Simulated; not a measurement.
# Magnetic order in a calculation of GdAlGe

GdAlGe, orthorhombic, space group Cmcm (No. 63). Collinear spins, PBEsol+U. Red arrows stand for moments up, blue ones for moments down; the arrows' direction in space is only a way to draw them. Other atoms are drawn small. Thin lines mark a cell that repeats in the calculation.

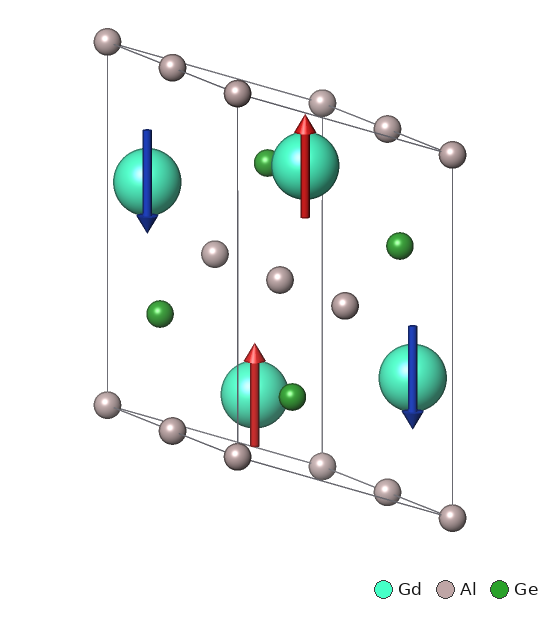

The Gd atoms carry 7.09 μB each, as the program attributes them to the atoms. Counted once each, as many moments point up as down, so the order is antiferromagnetic. Seen from any one Gd atom, of the 4 Gd at 3.76 Å, 2 are parallel and 2 antiparallel; both Gd at 4.05 Å are antiparallel; both Gd at 4.94 Å are antiparallel. Whether this order is the lowest in energy takes runs of other orders to tell.

Cost of the run (SCF, PBEsol+U, spin-polarised, GdAlGe, 12 atoms, k-mesh 10×5×6, cutoff 420 eV): 2.4 min of wall time on 4 threads of Intel Xeon Platinum 8259CL at 2.50GHz (Skylake/Cascade Lake), shared host.
